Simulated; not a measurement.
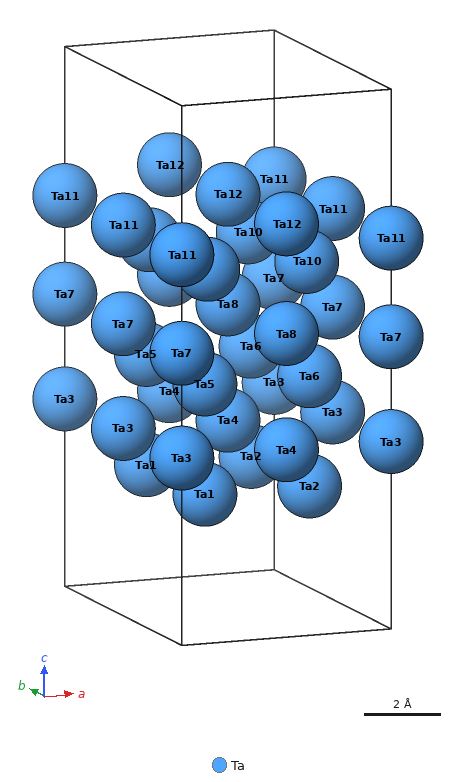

The structure (spheres-only view of the 1 × 2 repeat of the cell, with the vacuum cut short, seen slightly off an axis; atoms are numbered from 1 in the order of the input). An atom can appear more than once, as a periodic image.

Single-point calculation of Ta

Ta (slab, 12 atoms in the cell), computed with DFT PBE, scalar-relativistic, plane waves, PAW, no spin polarisation.

The structure derives from an entry of the Crystallography Open Database. It belongs to a series of runs on one base structure; here: the slab alone at its places under the adsorbate. Figures and captions count atoms from 1; the log counts them from 0 in places.

Input file
```yaml
crystal:
  lattice:
    - [5.96798124, 0.0, 0.0]
    - [0.0, 4.22, 0.0]
    - [0.0, 0.0, 28.7599762968]
  atoms:
    - { symbol: Ta, position: [0.25, 0.5, 0.3129348893] }
    - { symbol: Ta, position: [0.75, 0.5, 0.3129348893] }
    - { symbol: Ta, position: [0.0, 0.0, 0.3648123697] }
    - { symbol: Ta, position: [0.5, 0.0, 0.3648123697] }
    - { symbol: Ta, position: [0.25, 0.5, 0.416689859] }
    - { symbol: Ta, position: [0.75, 0.5, 0.416689859] }
    - { symbol: Ta, position: [0.0, 0.0, 0.4634385596] }
    - { symbol: Ta, position: [0.5, 0.0, 0.4742474319] }
    - { symbol: Ta, position: [0.2635862018, 0.5, 0.5244592584] }
    - { symbol: Ta, position: [0.7364137982, 0.5, 0.5244592584] }
    - { symbol: Ta, position: [0.0, 0.0, 0.5562408906] }
    - { symbol: Ta, position: [0.5, 0.0, 0.5774350446] }
basis:
  ecutwfc: 420.0
  fft_grid_basis: typed
kpoints:
  mp_grid: { grid: [5, 6, 1] }
hamiltonian:
  xc: pbe
  pseudopotentials: { kind: paw }
scf:
  occupations: { method: gaussian, width: 0.1 }
output:
  forces: true
  eigenvalues: true
  write_density: true
  volumetric_format: npy
efield:
  axis: 3
  dipole_correction: true
  ramp_width: 0.04
```

Launched with:
```bash
dft run input.yaml --threads 4 --pin off --max-ram 8847MiB --backend cpu --events-out ev --progress --plain --runs-dir out
```

The program's output
```
Engine: dft, x86_64-unknown-linux-gnu
Pseudopotentials: kind: paw
Pseudopotential: Ta, paw, valence charge 13, recommended cutoff 420 eV (normal), Ta.paw
Functional definition: PBE
  parameter kappa = 0.804
  parameter beta = 0.06672455060314922
  exchange = pbe_x(kappa = kappa, mu = beta*pi^2/3)
  correlation = pbe_c(beta = beta)
Crystal: 12 atoms, lattice volume = 724.317 Å³
Basis set: ecut = 420 eV, 14089 PW (Γ), exchange–correlation on 80×60×400 points (8 copies of the dense FFT grid, shifted against one another)
Bands: 94, of which v1, the nominal top of the filled ones, is band 78 counted from 1 (77 counted from 0)
Symmetry: 4 space group operations
Space group: Pmm2 (ITA 25), of the structure as read, at distance tolerance 9.0e-5 Å
k-points: 12 of 30
Non-local potential: Ta, projectors of the file, l = 0: 3, l = 1: 2, l = 2: 2, l = 3: 1
PAW form: soft (Blöchl's): semilocal exchange-correlation on the pseudo side does not see the compensation charge
PAW one-centre angular grid: Ta, 590 points (default); XC on 64 Gauss nodes
Initial density: superposition of atomic densities (neutral atoms: chi_scale 0, normalization atom), corrected by the library's trained network
Initial wavefunctions: pseudopotential atomic-orbital guess
Functional: x = pbe(κ = 0.804, μ = 0.2195149727645171), c = pbe(β = 0.06672455060314922)
SCF iter   1: F=—  HF=-119176.066434 eV  |F-HF|=—  |Δ(HF+E_count)|=         —  Δρ=5.07e-3  dr2=1.16e0  ethr=1.77e-3  p=0.006 e·Å  D=1.50e-3 V/Å  ΔV_dip=-0.04 eV  dr2_dipole=1.19e-1  V_vac-E_F(+/−)=3.96/4.01 eV  ⟨swp⟩=10.8  Hψ=5679  notcnv=0
efield: sawtooth ramp at fractional position 0.9252 (placed from the atoms, in the widest stretch of the axis that holds none; the zero of the levels goes with the place), width 0.0400; the density the first Hamiltonian is built on has a dipole p = 0.006 e·Å; the dipole correction subtracts the counter field D = 1.50e-3 V/Å, which shifts the + side's vacuum level by -0.04 eV against the − side's; the planar-averaged density in the ramp window peaks in size at 2.1e-6 e/Å³
preconditioner: auto → LDOS  [metal: Δε(μ)=0.009 eV  Ē_g=3.246 eV  σ=0.100 eV  W_gap=0.05  n_scr=116 (ndim 8)  ℏωp=10.7 eV  f_vac=0.605  D(μ)=19.67/eV (n_scr^D=142)  β→1.0]
SCF iter   2: F=—  HF=-119176.003806 eV  |F-HF|=—  |Δ(HF+E_count)|=   6.26e-2  Δρ=1.87e-3  dr2=7.44e-2  ethr=7.42e-4  p=0.034 e·Å  D=8.61e-3 V/Å  ΔV_dip=-0.25 eV  dr2_dipole=1.75e-2  V_vac-E_F(+/−)=3.64/3.88 eV  ⟨swp⟩=2.4  Hψ=1508  notcnv=0  defer=37
SCF iter   3: F=—  HF=-119176.008090 eV  |F-HF|=—  |Δ(HF+E_count)|=   4.28e-3  Δρ=8.96e-4  dr2=2.10e-2  ethr=4.77e-5  p=0.037 e·Å  D=9.13e-3 V/Å  ΔV_dip=-0.26 eV  dr2_dipole=2.00e-6  V_vac-E_F(+/−)=3.60/3.86 eV  ⟨swp⟩=2.1  Hψ=1587  notcnv=0  defer=37
SCF iter   4: F=—  HF=-119176.005869 eV  |F-HF|=—  |Δ(HF+E_count)|=   2.22e-3  Δρ=2.21e-4  dr2=9.87e-4  ethr=1.35e-5  p=0.037 e·Å  D=9.17e-3 V/Å  ΔV_dip=-0.26 eV  dr2_dipole=4.23e-6  V_vac-E_F(+/−)=3.57/3.83 eV  ⟨swp⟩=2.2  Hψ=1531  notcnv=0  defer=37
SCF iter   5: F=—  HF=-119176.005883 eV  |F-HF|=—  |Δ(HF+E_count)|=   1.42e-5  Δρ=7.07e-5  dr2=9.20e-5  ethr=6.33e-7  p=0.036 e·Å  D=8.92e-3 V/Å  ΔV_dip=-0.26 eV  dr2_dipole=6.14e-6  V_vac-E_F(+/−)=3.56/3.82 eV  ⟨swp⟩=3.0  Hψ=1603  notcnv=0  defer=37
SCF iter   6: F=—  HF=-119176.005363 eV  |F-HF|=—  |Δ(HF+E_count)|=   5.20e-4  Δρ=2.38e-5  dr2=1.41e-5  ethr=5.90e-8  p=0.035 e·Å  D=8.83e-3 V/Å  ΔV_dip=-0.25 eV  dr2_dipole=1.64e-6  V_vac-E_F(+/−)=3.56/3.81 eV  ⟨swp⟩=2.0  Hψ=1523  notcnv=0  defer=20
SCF iter   7: F=—  HF=-119176.005367 eV  |F-HF|=—  |Δ(HF+E_count)|=   4.34e-6  Δρ=7.02e-6  dr2=1.07e-6  ethr=9.02e-9  p=0.035 e·Å  D=8.74e-3 V/Å  ΔV_dip=-0.25 eV  dr2_dipole=8.29e-9  V_vac-E_F(+/−)=3.56/3.81 eV  ⟨swp⟩=2.3  Hψ=1436  notcnv=0  defer=20
SCF iter   8: F=—  HF=-119176.005368 eV  |F-HF|=—  |Δ(HF+E_count)|=   3.27e-7  Δρ=2.42e-6  dr2=1.04e-7  ethr=6.83e-10  p=0.035 e·Å  D=8.72e-3 V/Å  ΔV_dip=-0.25 eV  dr2_dipole=1.30e-10  V_vac-E_F(+/−)=3.56/3.81 eV  ⟨swp⟩=2.2  Hψ=1487  notcnv=0  defer=20
SCF iter   9: F=-119176.005368 eV  HF=-119176.005368 eV  |F-HF|=1.91e-8  |Δ(HF+E_count)|=   1.57e-7  Δρ=7.77e-7  dr2=1.12e-8  ethr=6.41e-11  p=0.035 e·Å  D=8.71e-3 V/Å  ΔV_dip=-0.25 eV  dr2_dipole=1.35e-9  V_vac-E_F(+/−)=3.56/3.81 eV  ⟨swp⟩=15.9  Hψ=5064  notcnv=0
SCF 1 converged in 9 iterations: F = -119176.005368 eV  dr2 = 1.12e-8
  greatest PAW one-centre occupation: 1.000 electrons in one spin orbital (limit 2), on the Ta atom at site 10 (counted from 0), in its partial waves of l = 0
SCF converged after 9 iterations
Free energy (F): -119176.005368 eV
Harris-Foulkes:  -119176.005368 eV  (|F-HF|=1.91e-8)
Internal energy: -119175.907592 eV  (E = F + TS)
E sigma→0 (E₀):  -119175.956480 eV
Entropy (-TS):   -0.097776 eV (-8.148 meV/atom)
Fermi energy:    3.196026 eV
Dipole field:    D = 0.008737 V/Å  (p = 0.034971 e·Å, saw-weighted, corrected)
Work function:   Φ+ = 3.5553 eV   Φ− = 3.8065 eV
Levels:          The Fermi level and band energies are counted from a zero that moves with the ramp; work functions are not
--- Per-component energies (eV) ---
  E_band       = -3718.797647
  E_kinetic    = 4358.024682
  E_local      = -207458.429722  (includes V_loc(G=0)·N_el)
  E_nonlocal   = 173.233581
  E_hartree    = 101490.239606
  E_xc         = -2603.916329
  E_vxc        = -2424.890917  (∫ρ·V_xc dr)
  E_paw        = -100754.141512  (= ΣΔE_a)
  E_vpaw       = -1347.335666  (= ΣTr[D̂ρ^β])
  E_aug_tail   = 0.001846  (compensation charges beyond the density's cutoff)
  E_efield     = 0.000153  (sawtooth field / dipole correction)
  E_vefield    = 0.108311  (∫n·V_field dr)
  E_ewald      = 85619.080104
  E_smearing   = -0.097776  (= −TS)
  E_closure    = 0.000000  (closes the sum)
  Σ components = -119176.005368   (vs F -119176.005368, Δ=0.00e0)
--- Forces (eV/Å), atoms counted from 1 ---
  atom   1  Ta     0.01059227     0.00000000     1.44481604
  atom   2  Ta    -0.01059227    -0.00000000     1.44481604
  atom   3  Ta     0.00000000    -0.00000000    -2.05973366
  atom   4  Ta     0.00000000     0.00000000    -1.04880369
  atom   5  Ta     0.24186429     0.00000000     0.15310116
  atom   6  Ta    -0.24186429    -0.00000000     0.15310116
  atom   7  Ta     0.00000000    -0.00000000    -0.19495951
  atom   8  Ta    -0.00000000     0.00000000     0.05492590
  atom   9  Ta     0.01963465     0.00000000     0.18101804
  atom  10  Ta    -0.01963465    -0.00000000     0.18101804
  atom  11  Ta    -0.00000000     0.00000000     0.76391354
  atom  12  Ta     0.00000000    -0.00000000    -1.07331254
  max |Σ_I F_I| component: 9.95e-5 eV/Å
--- Band table (eV; the first three rows and the last of 12) ---
  k-point 0: bands = ["-65.0299", "-64.8837", "-64.8533", "-64.5287", "-64.4689", "-64.4135", "-64.3689", "-64.3515", "-64.3437", "-64.2992", "-64.1396", "-64.0609", "-31.6882", "-31.5709", "-31.5473", "-31.5315", "-31.5042", "-31.4929", "-31.4890", "-31.3332", "-31.2933", "-31.2687", "-31.2432", "-31.2155", "-31.1323", "-31.1314", "-31.0982", "-31.0154", "-31.0089", "-30.9305", "-30.9200", "-30.9053", "-30.8612", "-30.8549", "-30.8492", "-30.8193", "-30.7835", "-30.7808", "-30.7501", "-30.7373", "-30.7044", "-30.6476", "-30.5701", "-30.4745", "-30.4373", "-30.3859", "-30.3550", "-30.2417", "-4.3941", "-3.0961", "-1.3087", "-0.8925", "-0.8910", "-0.7928", "-0.2642", "-0.1693", "-0.0615", "0.0631", "0.2437", "0.2643", "0.3402", "0.7622", "0.7949", "0.8901", "1.0355", "1.1710", "1.6072", "1.9887", "1.9949", "2.0872", "2.1303", "2.2929", "2.4234", "2.9117", "2.9269", "3.0405", "3.0410", "3.2096", "3.3276", "3.3733", "3.7246", "3.8689", "3.9275", "4.0462", "4.0709", "4.2189", "4.4532", "4.4748", "5.2595", "5.3632", "5.3831", "5.4900", "5.8636", "5.9345"]
  k-point 1: bands = ["-65.0297", "-64.8831", "-64.8532", "-64.5271", "-64.4676", "-64.4125", "-64.3714", "-64.3514", "-64.3419", "-64.2991", "-64.1427", "-64.0615", "-31.6963", "-31.5672", "-31.5574", "-31.5439", "-31.5234", "-31.5066", "-31.4494", "-31.3342", "-31.3335", "-31.3053", "-31.2705", "-31.2603", "-31.2197", "-31.1240", "-31.0368", "-31.0093", "-30.9713", "-30.9484", "-30.9278", "-30.9136", "-30.8529", "-30.8446", "-30.8246", "-30.7876", "-30.7698", "-30.7369", "-30.7317", "-30.7263", "-30.6792", "-30.6301", "-30.5739", "-30.4791", "-30.4396", "-30.4019", "-30.3785", "-30.2393", "-4.0485", "-2.8389", "-1.2910", "-0.7466", "-0.6506", "-0.5720", "-0.3997", "-0.2949", "-0.1080", "-0.0395", "0.1132", "0.2742", "0.4376", "0.7279", "0.7467", "1.2119", "1.3296", "1.4347", "1.8180", "1.8898", "1.9870", "2.1649", "2.3870", "2.5171", "2.7705", "2.8206", "3.1760", "3.1939", "3.2070", "3.3335", "3.4870", "3.4896", "3.7868", "3.8523", "3.8878", "3.9869", "4.0618", "4.2091", "4.3212", "4.3719", "4.5952", "4.7019", "5.0202", "5.3222", "5.4434", "5.6224"]
  k-point 2: bands = ["-65.0292", "-64.8821", "-64.8532", "-64.5240", "-64.4650", "-64.4101", "-64.3773", "-64.3513", "-64.3382", "-64.2990", "-64.1489", "-64.0626", "-31.7063", "-31.5903", "-31.5788", "-31.5711", "-31.5465", "-31.5048", "-31.4529", "-31.4072", "-31.4049", "-31.3109", "-31.2829", "-31.2772", "-31.2015", "-31.1023", "-31.0723", "-31.0024", "-30.9968", "-30.9437", "-30.9246", "-30.8644", "-30.8563", "-30.8362", "-30.7926", "-30.7807", "-30.7466", "-30.7096", "-30.6922", "-30.6797", "-30.6491", "-30.6017", "-30.5633", "-30.4823", "-30.4516", "-30.4119", "-30.4051", "-30.2383", "-3.0905", "-2.1560", "-1.2504", "-0.8344", "-0.7693", "-0.6874", "-0.5575", "-0.3534", "-0.0446", "0.0276", "0.3568", "0.5142", "0.8667", "1.2525", "1.3132", "1.4228", "1.6236", "1.6635", "2.0748", "2.2432", "2.4296", "2.4647", "2.6157", "2.6220", "2.7758", "2.8286", "3.0872", "3.1784", "3.2016", "3.4397", "3.4585", "3.6834", "3.7403", "3.8861", "3.9072", "4.0343", "4.1727", "4.1882", "4.2900", "4.3851", "4.4078", "4.4219", "4.4792", "4.7425", "4.9362", "4.9565"]
  k-point 11: bands = ["-65.0289", "-64.8718", "-64.8630", "-64.5221", "-64.4599", "-64.4120", "-64.3707", "-64.3615", "-64.3296", "-64.3055", "-64.1523", "-64.0635", "-31.7162", "-31.5667", "-31.5547", "-31.5184", "-31.4704", "-31.4270", "-31.4210", "-31.3861", "-31.3261", "-31.2826", "-31.2387", "-31.2231", "-31.1937", "-31.1289", "-31.1278", "-31.1117", "-31.0283", "-30.9885", "-30.9641", "-30.9062", "-30.8961", "-30.8555", "-30.8190", "-30.7812", "-30.7572", "-30.7529", "-30.6980", "-30.6776", "-30.6757", "-30.6598", "-30.6206", "-30.4996", "-30.4556", "-30.4222", "-30.3289", "-30.2338", "-1.1546", "-1.1113", "-0.8684", "-0.8048", "-0.5027", "-0.4127", "0.1066", "0.1263", "0.2144", "0.2786", "0.8661", "0.9384", "1.3568", "1.4299", "1.6994", "1.7713", "1.8782", "1.9344", "1.9992", "2.0622", "2.0988", "2.1956", "2.2255", "2.4243", "2.4825", "2.5666", "2.6868", "2.7662", "2.8018", "2.8347", "3.0131", "3.0387", "3.1868", "3.3837", "3.4370", "3.4593", "3.5419", "3.7504", "3.8938", "4.0093", "4.0814", "4.3402", "4.4913", "4.5461", "4.9350", "4.9652"]
```

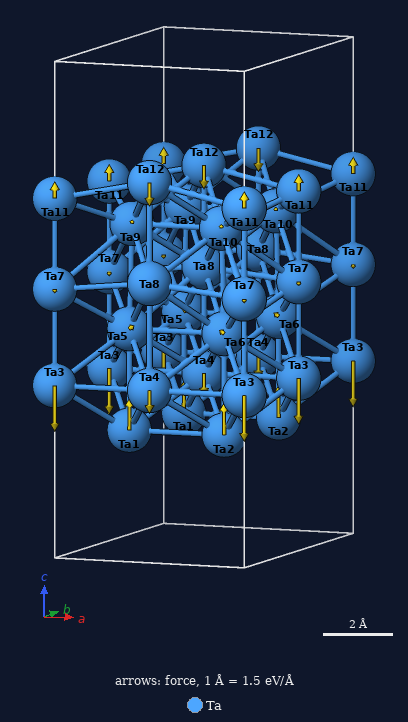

Forces on the atoms as yellow arrows (ball-and-stick view of the 1 × 2 repeat of the cell, with the vacuum cut short, seen slightly off an axis; atoms are numbered from 1 in the order of the input); the smallest are left out. The largest act on Ta3 (2.06 eV/Å); Ta1, Ta2 (1.44 eV/Å); Ta12 (1.07 eV/Å); Ta4 (1.05 eV/Å), among others. The geometry is not a stationary point of this energy.

Key numbers

- outcome: converged
- electrons treated: 156
- free energy: −119176.0054 eV
- work function, top face: 3.56 eV
- work function, bottom face: 3.81 eV
- Fermi energy: 3.196 eV
- gap on the k-point mesh: none (metallic)
- work function (upper face): 3.56 eV
- largest force (length of the vector): 2.060 eV/Å
- hardware: 4 threads of Intel Xeon (Sapphire Rapids), 32 GiB of memory available, shared host
- wall time: 15 s (CPU time 56 s)
- peak memory: 1.8 GiB

Notes

Spin–orbit coupling is left out, which matters for Ta.
